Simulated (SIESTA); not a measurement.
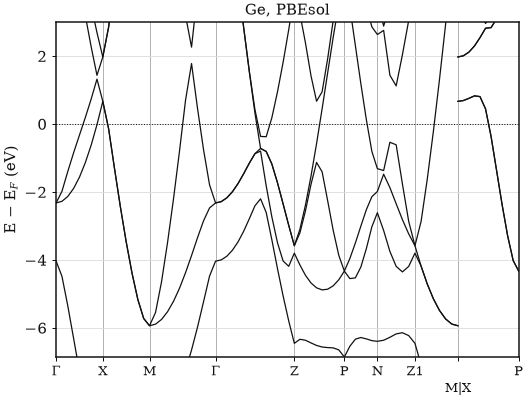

Band structure. Energies are counted from the Fermi level.

### What lattice type does the k path imply?

A body-centred tetragonal lattice: the path Γ–X–M–Γ–Z–P–N–Z1–M|X–P runs through the special points of its Brillouin zone.

The SIESTA input:

```
SystemName                      Ge
SystemLabel                     Ge
NumberOfSpecies                 1
NumberOfAtoms                   2
%block ChemicalSpeciesLabel
  1  32 Ge
%endblock ChemicalSpeciesLabel

LatticeConstant                 1.0 Ang
%block LatticeVectors
    -2.5744897190     2.5744897190     1.3974126432
     2.5744897190    -2.5744897190     1.3974126432
     2.5744897190     2.5744897190    -1.3974126432
%endblock LatticeVectors
AtomicCoordinatesFormat         Fractional
%block AtomicCoordinatesAndAtomicSpecies
     0.5000000000     0.5000000000     0.0000000000  1  Ge
     0.2500000000     0.7500000000     0.5000000000  1  Ge
%endblock AtomicCoordinatesAndAtomicSpecies

%block kgrid.MonkhorstPack
    8   0   0  0.0
    0   8   0  0.0
    0   0   8  0.0
%endblock kgrid.MonkhorstPack
XC.Functional                   GGA
XC.Authors                      PBEsol
PAO.BasisSize                   DZP
PAO.EnergyShift                 0.003 Ry
Mesh.Cutoff                     800 Ry
OccupationFunction              FD
ElectronicTemperature           0.05 eV
MaxSCFIterations                120
SCF.MustConverge                false
SCF.Mixer.Method                Pulay
SCF.Mixer.Weight                0.25
SCF.Mixer.History               8
SCF.DM.Tolerance                5.0e-05
SCF.H.Tolerance                 1.0e-03 eV
WriteForces                     true
Charge.Mulliken                 end
BandLinesScale                  ReciprocalLatticeVectors
%block BandLines
    1    0.000000   0.000000   0.000000  \Gamma
    8    0.000000   0.000000   0.500000  X
    8   -0.500000   0.500000   0.500000  M
   11    0.000000   0.000000   0.000000  \Gamma
   14    0.323656   0.323656  -0.323656  Z
    9    0.250000   0.250000   0.250000  P
    6    0.000000   0.500000   0.000000  N
    6   -0.323656   0.676344   0.323656  Z1
    7   -0.500000   0.500000   0.500000  M
    1    0.000000   0.000000   0.500000  X
   11    0.250000   0.250000   0.250000  P
%endblock BandLines
%block PAO.Basis
  Ge 4
  n=4 0 2
    5.960 0.000
  n=4 1 2
    8.130 0.000
  n=3 2 2
    3.189 0.000
  n=4 2 1
    8.130
%endblock PAO.Basis
```

System: Ge, space group I4_1/amd, 2 atoms in the primitive cell.

Level of theory: PBEsol, PseudoDojo 0.4 standard (PBEsol files), no spin polarisation, no spin-orbit coupling, 8×8×8 k mesh, Fermi-Dirac smearing of 0.05 eV; code SIESTA 5.4.2.

### Does this material conduct, going by its bands?

A metal: 4 bands cross the Fermi level along this path.

### Which levels at N lie nearest to the Fermi level?

At N the nearest levels lie 1.31 eV below and 2.64 eV above the Fermi level.

The basis of atomic orbitals isn't converged, which shifts gaps and empty levels. The k mesh is thin for a metal, so its Fermi level is uncertain. This isn't the form of Ge at room conditions, which is diamond. Bands are joined in order of energy, so crossings between the computed points show as kinks or gaps. In reduced coordinates of the cell that was run, X is (0, 0, 0.5), M is (−0.5, 0.5, 0.5), Z is (0.324, 0.324, −0.324), P is (0.25, 0.25, 0.25), N is (0, 0.5, 0) and Z1 is (−0.324, 0.676, 0.324).

The PBEsol band structure behind this (2 atoms in its input) needed 2.1 min on one thread of AMD EPYC 7R43 (Zen 3). The command was `siesta Ge.fdf > Ge.out 2>&1`. The host was shared with other jobs.
